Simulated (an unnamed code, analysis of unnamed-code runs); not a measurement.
# Migration in AlGaN2 (P3m1): V_Ga hop (3.1 Å), charge −3

Wanted: path and barrier of a jump of Ga in AlGaN2 (P3m1) at charge −3. The case: V_Ga hop (3.1 Å), in a cell of 72 host atoms with 1 Ga taken out.

Method: plane-wave PAW DFT, PBEsol; nudged elastic band between two relaxed defect structures at fixed charge in a uniform background, in the unnamed code.

### 1. Starting point

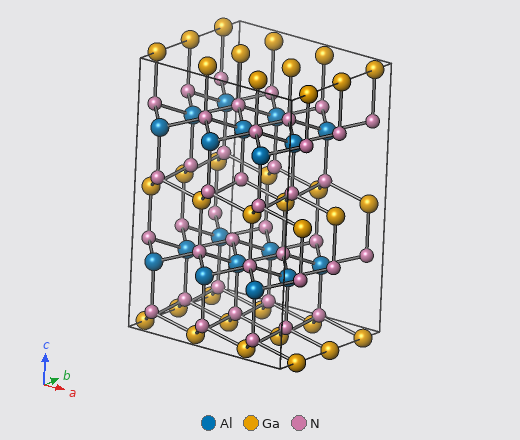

Start, viewed slightly off an axis; aluminium blue, gallium orange, nitrogen pink. Some periodic images of atoms are drawn too.

The cell holds 71 atoms: 18 Al, 17 Ga and 36 N. Cell: a = 9.440 Å, b = 9.440 Å, c = 10.193 Å, α = 90.0°, β = 90.0°, γ = 120.0°. It derives from AlGaN2 (space group P3m1). Nearest the centre at fractional (0.722, 0.444, 0.749): N63 at 1.12 Å, Ga61 at 1.57 Å, N24 at 2.49 Å, N71 at 2.49 Å, N62 at 2.51 Å, N38 at 2.51 Å, Al56 at 2.69 Å, Al60 at 2.72 Å. The cell carries charge −3.

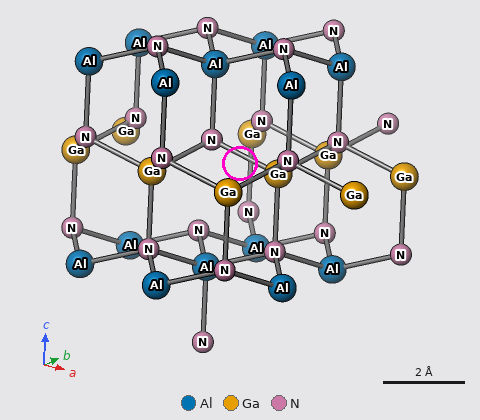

The atoms within 5 Å of the centre. A ring marks the middle of the ideal hop wherever no atom is near it.

Structure file:

```xyz
71
Lattice="9.4401 0.0000 0.0000 -4.7200 8.1753 0.0000 0.0000 0.0000 10.1926" Properties=species:S:1:pos:R:3 pbc="T T T"
Al    0.0000    0.0000    5.0939
Ga    1.5733    0.9084    2.5339
N     1.5733    0.9084    0.5736
N     0.0000    0.0000    3.1959
Al    0.0000    0.0000   10.1902
Ga    1.5733    0.9084    7.6302
N     1.5733    0.9084    5.6700
N     0.0000    0.0000    8.2923
Al   -1.5733    2.7251    5.0939
Ga    0.0000    3.6335    2.5339
N     0.0000    3.6335    0.5736
N    -1.5733    2.7251    3.1959
Al   -1.5733    2.7251   10.1902
Ga    0.0000    3.6335    7.6302
N     0.0000    3.6335    5.6700
N    -1.5733    2.7251    8.2923
Al   -3.1467    5.4502    5.0939
Ga   -1.5733    6.3586    2.5339
N    -1.5733    6.3586    0.5736
N    -3.1467    5.4502    3.1959
Al   -3.1467    5.4502   10.1902
Ga   -1.5733    6.3586    7.6302
N    -1.5733    6.3586    5.6700
N    -3.1467    5.4502    8.2923
Al    3.1467    0.0000    5.0939
Ga    4.7200    0.9084    2.5339
N     4.7200    0.9084    0.5736
N     3.1467    0.0000    3.1959
Al    3.1467    0.0000   10.1902
Ga    4.7200    0.9084    7.6302
N     4.7200    0.9084    5.6700
N     3.1467    0.0000    8.2923
Al    1.5733    2.7251    5.0939
Ga    3.1467    3.6335    2.5339
N     3.1467    3.6335    0.5736
N     1.5733    2.7251    3.1959
Al    1.5733    2.7251   10.1902
N     3.1467    3.6335    5.6700
N     1.5733    2.7251    8.2923
Al    0.0000    5.4502    5.0939
Ga    1.5733    6.3586    2.5339
N     1.5733    6.3586    0.5736
N     0.0000    5.4502    3.1959
Al    0.0000    5.4502   10.1902
Ga    1.5733    6.3586    7.6302
N     1.5733    6.3586    5.6700
N     0.0000    5.4502    8.2923
Al    6.2934    0.0000    5.0939
Ga    7.8667    0.9084    2.5339
N     7.8667    0.9084    0.5736
N     6.2934    0.0000    3.1959
Al    6.2934    0.0000   10.1902
Ga    7.8667    0.9084    7.6302
N     7.8667    0.9084    5.6700
N     6.2934    0.0000    8.2923
Al    4.7200    2.7251    5.0939
Ga    6.2934    3.6335    2.5339
N     6.2934    3.6335    0.5736
N     4.7200    2.7251    3.1959
Al    4.7200    2.7251   10.1902
Ga    6.2934    3.6335    7.6302
N     6.2934    3.6335    5.6700
N     4.7200    2.7251    8.2923
Al    3.1467    5.4502    5.0939
Ga    4.7200    6.3586    2.5339
N     4.7200    6.3586    0.5736
N     3.1467    5.4502    3.1959
Al    3.1467    5.4502   10.1902
Ga    4.7200    6.3586    7.6302
N     4.7200    6.3586    5.6700
N     3.1467    5.4502    8.2923
```

The cell's shortest repeat is 9.4 Å.

### 2. Relaxation of the start point, charge −3

A barrier is counted from a minimum, so both ends are relaxed first. Small random displacements break the symmetry of the ideal sites, so that the defect can distort if it gains by it. The charge of −3 is set by the electron count, and a uniform background keeps the cell neutral.

Contents of qm3.start/input.yaml:

```yaml
crystal:
  lattice:
    - [9.44005648, 0.0, 0.0]
    - [-4.72002824, 8.17532872, 0.0]
    - [0.0, 0.0, 10.19263602]
  atoms:
    - { symbol: Al, position: [0.0, 0.0, 0.49976451] }
    - { symbol: Ga, position: [0.22222222, 0.11111111, 0.24860215] }
    - { symbol: "N", position: [0.22222222, 0.11111111, 0.05627952] }
    - { symbol: "N", position: [0.0, 0.0, 0.31355382] }
    - { symbol: Al, position: [0.0, 0.0, 0.99976451] }
    - { symbol: Ga, position: [0.22222222, 0.11111111, 0.74860215] }
    - { symbol: "N", position: [0.22222222, 0.11111111, 0.55627952] }
    - { symbol: "N", position: [0.0, 0.0, 0.81355382] }
    - { symbol: Al, position: [0.0, 0.33333333, 0.49976451] }
    - { symbol: Ga, position: [0.22222222, 0.44444444, 0.24860215] }
    - { symbol: "N", position: [0.22222222, 0.44444444, 0.05627952] }
    - { symbol: "N", position: [0.0, 0.33333333, 0.31355382] }
    - { symbol: Al, position: [0.0, 0.33333333, 0.99976451] }
    - { symbol: Ga, position: [0.22222222, 0.44444444, 0.74860215] }
    - { symbol: "N", position: [0.22222222, 0.44444444, 0.55627952] }
    - { symbol: "N", position: [0.0, 0.33333333, 0.81355382] }
    - { symbol: Al, position: [0.0, 0.66666667, 0.49976451] }
    - { symbol: Ga, position: [0.22222222, 0.77777778, 0.24860215] }
    - { symbol: "N", position: [0.22222222, 0.77777778, 0.05627952] }
    - { symbol: "N", position: [0.0, 0.66666667, 0.31355382] }
    - { symbol: Al, position: [0.0, 0.66666667, 0.99976451] }
    - { symbol: Ga, position: [0.22222222, 0.77777778, 0.74860215] }
    - { symbol: "N", position: [0.22222222, 0.77777778, 0.55627952] }
    - { symbol: "N", position: [0.0, 0.66666667, 0.81355382] }
    - { symbol: Al, position: [0.33333333, 0.0, 0.49976451] }
    - { symbol: Ga, position: [0.55555556, 0.11111111, 0.24860215] }
    - { symbol: "N", position: [0.55555556, 0.11111111, 0.05627952] }
    - { symbol: "N", position: [0.33333333, 0.0, 0.31355382] }
    - { symbol: Al, position: [0.33333333, 0.0, 0.99976451] }
    - { symbol: Ga, position: [0.55555556, 0.11111111, 0.74860215] }
    - { symbol: "N", position: [0.55555556, 0.11111111, 0.55627952] }
    - { symbol: "N", position: [0.33333333, 0.0, 0.81355382] }
    - { symbol: Al, position: [0.33333333, 0.33333333, 0.49976451] }
    - { symbol: Ga, position: [0.55555556, 0.44444444, 0.24860215] }
    - { symbol: "N", position: [0.55555556, 0.44444444, 0.05627952] }
    - { symbol: "N", position: [0.33333333, 0.33333333, 0.31355382] }
    - { symbol: Al, position: [0.33333333, 0.33333333, 0.99976451] }
    - { symbol: "N", position: [0.55555556, 0.44444444, 0.55627952] }
    - { symbol: "N", position: [0.33333333, 0.33333333, 0.81355382] }
    - { symbol: Al, position: [0.33333333, 0.66666667, 0.49976451] }
    - { symbol: Ga, position: [0.55555556, 0.77777778, 0.24860215] }
    - { symbol: "N", position: [0.55555556, 0.77777778, 0.05627952] }
    - { symbol: "N", position: [0.33333333, 0.66666667, 0.31355382] }
    - { symbol: Al, position: [0.33333333, 0.66666667, 0.99976451] }
    - { symbol: Ga, position: [0.55555556, 0.77777778, 0.74860215] }
    - { symbol: "N", position: [0.55555556, 0.77777778, 0.55627952] }
    - { symbol: "N", position: [0.33333333, 0.66666667, 0.81355382] }
    - { symbol: Al, position: [0.66666667, 0.0, 0.49976451] }
    - { symbol: Ga, position: [0.88888889, 0.11111111, 0.24860215] }
    - { symbol: "N", position: [0.88888889, 0.11111111, 0.05627952] }
    - { symbol: "N", position: [0.66666667, 0.0, 0.31355382] }
    - { symbol: Al, position: [0.66666667, 0.0, 0.99976451] }
    - { symbol: Ga, position: [0.88888889, 0.11111111, 0.74860215] }
    - { symbol: "N", position: [0.88888889, 0.11111111, 0.55627952] }
    - { symbol: "N", position: [0.66666667, 0.0, 0.81355382] }
    - { symbol: Al, position: [0.66666667, 0.33333333, 0.49976451] }
    - { symbol: Ga, position: [0.88888889, 0.44444444, 0.24860215] }
    - { symbol: "N", position: [0.88888889, 0.44444444, 0.05627952] }
    - { symbol: "N", position: [0.66666667, 0.33333333, 0.31355382] }
    - { symbol: Al, position: [0.66666667, 0.33333333, 0.99976451] }
    - { symbol: Ga, position: [0.88888889, 0.44444444, 0.74860215] }
    - { symbol: "N", position: [0.88888889, 0.44444444, 0.55627952] }
    - { symbol: "N", position: [0.66666667, 0.33333333, 0.81355382] }
    - { symbol: Al, position: [0.66666667, 0.66666667, 0.49976451] }
    - { symbol: Ga, position: [0.88888889, 0.77777778, 0.24860215] }
    - { symbol: "N", position: [0.88888889, 0.77777778, 0.05627952] }
    - { symbol: "N", position: [0.66666667, 0.66666667, 0.31355382] }
    - { symbol: Al, position: [0.66666667, 0.66666667, 0.99976451] }
    - { symbol: Ga, position: [0.88888889, 0.77777778, 0.74860215] }
    - { symbol: "N", position: [0.88888889, 0.77777778, 0.55627952] }
    - { symbol: "N", position: [0.66666667, 0.66666667, 0.81355382] }
total_charge: -3
basis:
  ecutwfc: 420
  xc_grid: 2
hamiltonian:
  xc: pbesol
kpoints:
  mp_grid: { grid: [1, 1, 1], shift: [0.25, 0.25, 0.25] }
scf:
  occupations: { method: fixed }
  max_iter: 150
output:
  forces: true
relax:
  f_tol: 0.02
  max_steps: 70
  random_displacement: { amplitude: 0.03, seed: 5821 }
```

The run is started by

```console
$ dft run input.yaml --threads 4 --pin off --max-ram 14131MiB --backend cpu --events-out ev --progress --plain --runs-dir out
```

Numbers of over 12 decimals in the logs are rounded to 6 here.

The program printed:

```text
[... repeated set-up lines and file paths are left out, and long positions are rounded to six places ...]
The last accepted step is kept in <dir> (removed where the run ends without a failure and the disk answers)
Engine: dft, aarch64-unknown-linux-gnu
Pseudopotentials: kind: paw
Pseudopotential: Al, paw, valence charge 3, recommended cutoff 420 eV (normal), Al.paw
Pseudopotential: Ga, paw, valence charge 13, recommended cutoff 420 eV (normal), Ga.paw
Pseudopotential: N, paw, valence charge 5, recommended cutoff 420 eV (normal), N.paw
Functional definition: PBEsol
  exchange = pbesol_x
  correlation = pbesol_c
Crystal: 71 atoms, lattice volume = 786.622 Å³
Basis set: ecut = 420 eV, 15335 PW (Γ), exchange–correlation on 128×128×144 points (8 copies of the dense FFT grid, shifted against one another)
Bands: 300, of which v1, the nominal top of the filled ones, is band 229 counted from 1 (228 counted from 0)
Symmetry: 1 space group operations
k-points: 1
Non-local potential: Al, projectors of the file, l = 0: 2, l = 1: 2, l = 2: 1
Non-local potential: Ga, projectors of the file, l = 0: 2, l = 1: 2, l = 2: 3, l = 3: 1
Non-local potential: N, projectors of the file, l = 0: 2, l = 1: 2, l = 2: 1
PAW form: soft (Blöchl's): semilocal exchange-correlation on the pseudo side does not see the compensation charge
PAW frozen core: Al, regenerated for the run's functional, and the local potential with it (the file was generated under x = pbe(κ = 0.804, μ = 0.219515), c = pbe(β = 0.066725))
PAW frozen core: Ga, regenerated for the run's functional, and the local potential with it (the file was generated under x = pbe(κ = 0.804, μ = 0.219515), c = pbe(β = 0.066725))
PAW frozen core: N, regenerated for the run's functional, and the local potential with it (the file was generated under x = pbe(κ = 0.804, μ = 0.219515), c = pbe(β = 0.066725))
PAW one-centre angular grid: Al, 110 points (default); XC on 64 Gauss nodes
PAW one-centre angular grid: Ga, 590 points (default); XC on 64 Gauss nodes
PAW one-centre angular grid: N, 110 points (default); XC on 64 Gauss nodes
Initial density: superposition of atomic densities (neutral atoms scaled as one to the charged cell's electrons: chi_scale 0, normalization atom), corrected by the library's trained network
Initial wavefunctions: pseudopotential atomic-orbital guess
Functional: x = pbesol(κ = 0.804, μ = 0.123457), c = pbesol(β = 0.046)
SCF iter   1: F=—  HF=-86742.648379 eV  |F-HF|=—  |Δ(HF+E_count)|=         —  Δρ=3.35e-2  dr2=9.70e0  ethr=1.77e-3  ⟨swp⟩=5.0  Hψ=994  notcnv=0  defer=68
preconditioner: auto → Resta (q_TF=auto, 2.493 Å⁻¹)  ε∞=4.6  [insulator: Δε(μ)=3.416 eV  Ē_g=14.960 eV  n_scr=212 (ndim 8)  ℏωp=28.3 eV  f_vac=0.001  ε∞_Penn≈4.6]
SCF iter   2: F=—  HF=-86740.035255 eV  |F-HF|=—  |Δ(HF+E_count)|=    2.61e0  Δρ=1.09e-2  dr2=1.05e0  ethr=1.77e-3  ⟨swp⟩=2.0  Hψ=509  notcnv=0  defer=67
SCF iter   3: F=—  HF=-86739.645728 eV  |F-HF|=—  |Δ(HF+E_count)|=   3.90e-1  Δρ=4.90e-3  dr2=3.64e-1  ethr=2.29e-4  ⟨swp⟩=2.0  Hψ=485  notcnv=0  defer=67
automatic band count: iteration 3 solves 298 bands in place of 300: the levels show a gap, and the empty bands left out lie too high to hold charge; the band table lists the bands solved (type scf.n_extra_bands for more)
SCF iter   4: F=—  HF=-86739.546537 eV  |F-HF|=—  |Δ(HF+E_count)|=   9.92e-2  Δρ=1.88e-3  dr2=3.19e-2  ethr=7.94e-5  ⟨swp⟩=3.0  Hψ=434  notcnv=0  defer=67
SCF iter   5: F=—  HF=-86739.545261 eV  |F-HF|=—  |Δ(HF+E_count)|=   1.28e-3  Δρ=9.34e-4  dr2=6.43e-3  ethr=6.96e-6  ⟨swp⟩=2.0  Hψ=477  notcnv=0  defer=67
SCF iter   6: F=—  HF=-86739.544614 eV  |F-HF|=—  |Δ(HF+E_count)|=   6.47e-4  Δρ=2.96e-4  dr2=6.82e-4  ethr=1.40e-6  ⟨swp⟩=2.0  Hψ=398  notcnv=0  defer=67
SCF iter   7: F=—  HF=-86739.544465 eV  |F-HF|=—  |Δ(HF+E_count)|=   1.49e-4  Δρ=1.00e-4  dr2=9.38e-5  ethr=1.49e-7  ⟨swp⟩=2.0  Hψ=460  notcnv=0  defer=67
SCF iter   8: F=—  HF=-86739.544508 eV  |F-HF|=—  |Δ(HF+E_count)|=   4.36e-5  Δρ=3.84e-5  dr2=1.29e-5  ethr=2.05e-8  ⟨swp⟩=2.0  Hψ=458  notcnv=0  defer=67
SCF iter   9: F=-86739.544510 eV  HF=-86739.544514 eV  |F-HF|=4.00e-6  |Δ(HF+E_count)|=   5.49e-6  Δρ=2.41e-5  dr2=5.01e-6  ethr=2.18e-9  ⟨swp⟩=4.0  Hψ=871  notcnv=0
SCF 1 converged in 9 iterations: F = -86739.544510 eV  dr2 = 5.01e-6
  greatest PAW one-centre occupation: 0.996 electrons in one spin orbital (limit 2), on the Ga atom at site 29 (counted from 0), in its partial waves of l = 2
relax step   1: F+E_penalty+E_count = -86739.54450974 eV  Δ(F+E_penalty+E_count) = +0.000e0 eV  max|allowed force component| = 2.445e0 eV/Å  Δτ_max = 0.0000 Å  (9 SCF iters, dr2 threshold 1.00e-5 eV, accepted)
[... the SCF cycles and remarks between the steps are left out from here to the last step ...]
relax step   2: F+E_penalty+E_count = -86741.37621751 eV  Δ(F+E_penalty+E_count) = -1.832e0 eV  max|allowed force component| = 1.182e0 eV/Å  Δτ_max = 0.0962 Å  (6 SCF iters, dr2 threshold 1.00e-4 eV, accepted)
relax step   3: F+E_penalty+E_count = -86741.76268741 eV  Δ(F+E_penalty+E_count) = -3.865e-1 eV  max|allowed force component| = 4.716e-1 eV/Å  Δτ_max = 0.2000 Å  (6 SCF iters, dr2 threshold 8.73e-5 eV, accepted)
relax step   4: F+E_penalty+E_count = -86741.58509346 eV  Δ(F+E_penalty+E_count) = +1.776e-1 eV  max|allowed force component| = 1.440e0 eV/Å  Δτ_max = 0.1762 Å  (6 SCF iters, dr2 threshold 3.54e-5 eV, rejected (line search))
relax step   5: F+E_penalty+E_count = -86741.89070331 eV  Δ(F+E_penalty+E_count) = -1.280e-1 eV  max|allowed force component| = 1.395e-1 eV/Å  Δτ_max = 0.0881 Å  (9 SCF iters, accepted)
relax step   6: F+E_penalty+E_count = -86741.89902312 eV  Δ(F+E_penalty+E_count) = -8.320e-3 eV  max|allowed force component| = 1.401e-1 eV/Å  Δτ_max = 0.0363 Å  (6 SCF iters, dr2 threshold 1.70e-6 eV, accepted)
relax step   7: F+E_penalty+E_count = -86741.89152741 eV  Δ(F+E_penalty+E_count) = +7.496e-3 eV  max|allowed force component| = 1.306e-1 eV/Å  Δτ_max = 0.0128 Å  (5 SCF iters, dr2 threshold 1.72e-6 eV, rejected (line search))
SCF iter   1: F=—  HF=-86741.902681 eV  |F-HF|=—  |Δ(HF+E_count)|=         —  Δρ=1.18e-3  dr2=7.28e-3  ethr=1.59e-5  ⟨swp⟩=3.0  Hψ=548  notcnv=0  defer=67
automatic band count: iteration 1 solves 298 bands in place of 300: the levels show a gap, and the empty bands left out lie too high to hold charge; the band table lists the bands solved (type scf.n_extra_bands for more)
SCF iter   2: F=—  HF=-86741.901004 eV  |F-HF|=—  |Δ(HF+E_count)|=   1.68e-3  Δρ=6.42e-4  dr2=2.30e-3  ethr=1.59e-6  ⟨swp⟩=1.0  Hψ=306  notcnv=0  defer=66
SCF iter   3: F=—  HF=-86741.900345 eV  |F-HF|=—  |Δ(HF+E_count)|=   6.59e-4  Δρ=1.40e-4  dr2=1.46e-4  ethr=5.03e-7  ⟨swp⟩=2.0  Hψ=436  notcnv=0  defer=65
SCF iter   4: F=—  HF=-86741.900322 eV  |F-HF|=—  |Δ(HF+E_count)|=   2.24e-5  Δρ=4.39e-5  dr2=1.07e-5  ethr=3.18e-8  ⟨swp⟩=3.0  Hψ=454  notcnv=0  defer=65
SCF iter   5: F=—  HF=-86741.900146 eV  |F-HF|=—  |Δ(HF+E_count)|=   1.76e-4  Δρ=1.18e-5  dr2=9.50e-7  ethr=2.33e-9  ⟨swp⟩=2.0  Hψ=462  notcnv=0  defer=65
SCF iter   6: F=—  HF=-86741.900146 eV  |F-HF|=—  |Δ(HF+E_count)|=   5.52e-8  Δρ=4.22e-6  dr2=1.15e-7  ethr=2.07e-10  ⟨swp⟩=2.0  Hψ=460  notcnv=0  defer=65
SCF iter   7: F=-86741.900146 eV  HF=-86741.900146 eV  |F-HF|=4.90e-9  |Δ(HF+E_count)|=   9.92e-9  Δρ=1.23e-6  dr2=1.09e-8  ethr=2.18e-11  ⟨swp⟩=4.0  Hψ=869  notcnv=0
SCF 8 converged in 7 iterations: F = -86741.900146 eV  dr2 = 1.09e-8
relax step   8: F+E_penalty+E_count = -86741.90014616 eV  Δ(F+E_penalty+E_count) = -1.123e-3 eV  max|allowed force component| = 1.735e-2 eV/Å  Δτ_max = 0.0064 Å  (7 SCF iters, accepted)
SCF converged after 7 iterations
Free energy (F): -86741.900146 eV
Harris-Foulkes:  -86741.900146 eV  (|F-HF|=4.90e-9)
Internal energy: -86741.900146 eV  (E = F + TS)
E sigma→0 (E₀):  -86741.900146 eV
Fermi energy:    9.270812 eV
--- Per-component energies (eV) ---
  E_band       = -121.312442
  E_kinetic    = 7215.722024
  E_local      = -44999.600962  (includes V_loc(G=0)·N_el)
  E_nonlocal   = 9140.168163
  E_hartree    = 20354.697568
  E_xc         = -4071.092027
  E_vxc        = -4322.609436  (∫ρ·V_xc dr)
  E_paw        = -45811.684518  (= ΣΔE_a)
  E_vpaw       = -7864.388394  (= ΣTr[D̂ρ^β])
  E_aug_tail   = 0.002361  (compensation charges beyond the density's cutoff)
  E_ewald      = -28586.139437
  E_core_change = 16.026683  (= ΣΔE_core)
  E_smearing   = -0.000000  (= −TS)
  E_closure    = -0.000000  (closes the sum)
  E_deformation_potential = -51.699387  (in the stress; not in F)
  Σ components = -86741.900146   (vs F -86741.900146, Δ=0.00e0)
--- Forces (eV/Å), atoms counted from 1 ---
  atom   1  Al     0.00162931     0.00030002     0.00227689
  atom   2  Ga    -0.00118591    -0.00218860    -0.00249047
  [... 21 atoms left out ...]
  atom  24  N      0.00078096     0.00400777     0.00066336
  [... 5 atoms left out ...]
  atom  30  Ga    -0.00107663     0.00480782     0.00088105
  [... 7 atoms left out ...]
  atom  38  N      0.00290344    -0.00343110     0.00473300
  [... 17 atoms left out ...]
  atom  56  Al     0.00013594    -0.00027870     0.00016180
  [... 3 atoms left out ...]
  atom  60  Al     0.00202178    -0.00085273     0.00882288
  atom  61  Ga    -0.00542576    -0.00292059     0.00299073
  atom  62  N      0.00133161    -0.00397886    -0.00334562
  atom  63  N      0.00196652    -0.00106209    -0.00499155
  [... 5 atoms left out ...]
  atom  69  Ga    -0.00353464    -0.00082911    -0.00047943
  [... 1 atom left out ...]
  atom  71  N     -0.00250464     0.00245554    -0.00495539
  max |Σ_I F_I| component: 1.29e-4 eV/Å
--- Relaxed structure (8 steps of the walk, 6 accepted, 0 SCFs on fresh bases) ---
  F+E_penalty+E_count = -86741.90014616 eV   max|allowed force component| = 1.735e-2 eV/Å
  atoms:
    - { symbol: Al, position: [0.000347, -0.000333, 0.501746] }
    - { symbol: Ga, position: [0.221782, 0.111570, 0.248346] }
    [... 21 atoms left out ...]
    - { symbol: N, position: [0.000668, 0.666962, 0.813336] }
    [... 5 atoms left out ...]
    - { symbol: Ga, position: [0.557754, 0.119014, 0.750305] }
    [... 7 atoms left out ...]
    - { symbol: N, position: [0.555802, 0.444292, 0.537450] }
    [... 17 atoms left out ...]
    - { symbol: Al, position: [0.664029, 0.335995, 0.503162] }
    [... 3 atoms left out ...]
    - { symbol: Al, position: [0.665315, 0.334609, 0.995583] }
    - { symbol: Ga, position: [0.880903, 0.442109, 0.750295] }
    - { symbol: N, position: [0.889661, 0.444459, 0.555903] }
    - { symbol: N, position: [0.672423, 0.327483, 0.818930] }
    [... 5 atoms left out ...]
    - { symbol: Ga, position: [0.880781, 0.772040, 0.750221] }
    [... 1 atom left out ...]
    - { symbol: N, position: [0.672669, 0.679581, 0.819188] }
```

It took 80 s on 4 threads of Arm Neoverse V2, shared host; peak memory 1.4 GiB.

Relaxation path:

```tsv
step	energy less that of the first step (eV)	largest force component (eV/Å)
1	0.0000	2.4452
2	-1.8317	1.1816
3	-2.2182	0.4716
4	-2.0406	1.4396
5	-2.3462	0.1395
6	-2.3545	0.1401
7	-2.3470	0.1306
8	-2.3556	0.0173
```

Relaxation steps 4, 7 were tried and not accepted.

The atoms that moved most (Å, from the sites as typed, ahead of the random displacement, the mean shift of all atoms taken out):

```tsv
atom	dx	dy	dz	length
N38	0.003	-0.001	-0.194	0.194
N39	-0.094	-0.050	0.056	0.120
N71	-0.004	0.106	0.055	0.119
N63	0.082	-0.048	0.053	0.109
Ga69	-0.049	-0.047	0.014	0.069
Ga6	0.015	0.066	0.014	0.069
Ga34	-0.002	0.001	0.069	0.069
Ga61	-0.064	-0.019	0.015	0.068
```

Neighbours of Ga61 at the end:

```tsv
atom	distance (Å)
N63	1.845
N24	1.949
N16	1.953
N62	1.983
Ga30	3.050
Al60	3.059
Al56	3.080
Ga69	3.115
Al13	3.119
Al21	3.125
Al17	3.130
N58	3.134
Al9	3.144
Ga53	3.164
```

Numbers from this step:

```yaml
free_energy: -86741.9001 eV
r_m_s_move_of_the_farther_half_of_the_atoms: 0.02356 Å
largest_move_from_the_ideal_geometry_of_this_structure_a_common_shift_of_the_far_atoms_taken_out: 0.1950 Å
```

The relaxation gained 2.356 eV and ended with a largest force component of 0.017 eV/Å.

[end of part 1 of 5]

[Logs are printed without paths, hosts, clocks, repeated set-up lines and the standing remarks that a program may print on its own settings, such as how far it seeks lower states.]

[Hosts, paths, dates, database ids (printed as entryN), source tags and the programs' standing remarks are cut or masked in the printed files.]
